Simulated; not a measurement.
# V_F(1) in CsCaF₃: formation energy and charge states

An F vacancy (V_F(1)) in CsCaF₃ (Pm3̄m), in a supercell of 60 atoms, by PBEsol. The number in brackets tells inequivalent sites apart, in the order of the run's input. Formation energies are given with chemical potentials of the pure elements. For F this is the F-rich limit, where the defect costs the most; other conditions shift all charge states alike. The solid line is the lowest formation energy, dotted lines continue each charge state, and the slope is the charge.

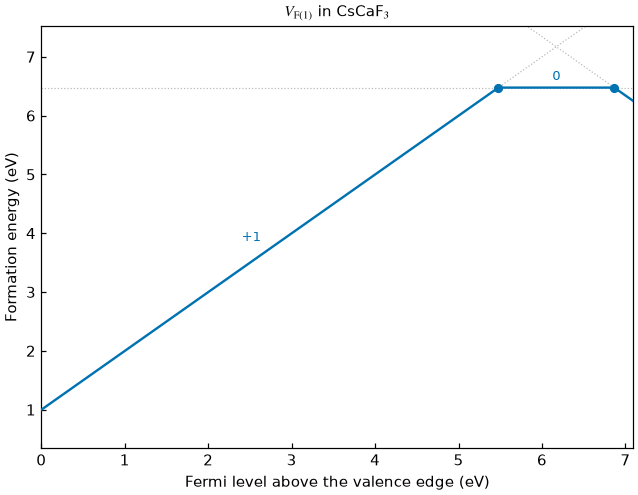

**Which charge state is the lowest with the Fermi level 4.3 eV above the valence edge, and what does the defect cost there?** +1, at 5.30 eV.

**Where is the level ε(0/−1)?** 6.87 eV above the valence edge, which is 0.23 eV below the conduction edge.

**Does it act as a donor or an acceptor when the Fermi level is in the middle of the gap?** As a donor: it is positively charged.

Charge states from +1 to −1 were run. The corrections for finite cell size reach 0.28 eV. The gap of 7.10 eV is that of PBEsol, which is as a rule too small; with a hybrid functional levels can move by an eV or more too.

Unless a measurement is named, the values are calculated.

Wall times in the study that this comes from, which may hold more runs than are used here, all on 4 threads of Arm Neoverse V2, shared host:

| run | level | formula | atoms | charge | k-mesh | cutoff | runs | wall time |
| --- | --- | --- | --- | --- | --- | --- | --- | --- |
| relaxation of atoms | PBEsol | Cs12Ca12F35 | 59 | -1 | 1×1×1 | 420 eV | 1 | 64 s |
| relaxation of atoms | PBEsol, spin-polarised | Cs12Ca12F35 | 59 | 0 | 1×1×1 | 420 eV | 1 | 1.8 min |
| relaxation of atoms | PBEsol | Cs12Ca12F35 | 59 | +1 | 1×1×1 | 420 eV | 1 | 60 s |
| SCF | PBEsol | CsCaF3 | 15 | 0 | 1×2×2 | 420 eV | 1 | 2.3 s |
| SCF and bands | PBEsol | CsCaF3 | 5 | 0 | 6×6×6 | 420 eV | 2 | 1.6 to 1.7 s each |
| SCF, from a saved state | PBEsol | Cs12Ca12F35 | 59 | -1 | 2×2×2 | 420 eV | 1 | 86 s |
| SCF, from a saved state | PBEsol, spin-polarised | Cs12Ca12F35 | 59 | 0 | 2×2×2 | 420 eV | 2 | 3.5 to 3.6 min each |
| SCF and fields at the nuclei, from a saved state | PBEsol, spin-polarised | Cs12Ca12F35 | 59 | 0 | 2×2×2 | 420 eV | 1 | 2.9 min |
| SCF, from a saved state | PBEsol | Cs12Ca12F35 | 59 | +1 | 2×2×2 | 420 eV | 1 | 78 s |
| SCF | PBEsol | CsCaF3 | 15 | 0 | 2×4×4 | 420 eV | 1 | 3.7 s |
| place-levels (post-processing) | PBEsol | Cs12Ca12F35 | 59 | 0 | – | – | 1 | 0.27 s |

Each time is that of one step. Some steps read the files of earlier runs, which need not all be listed here.
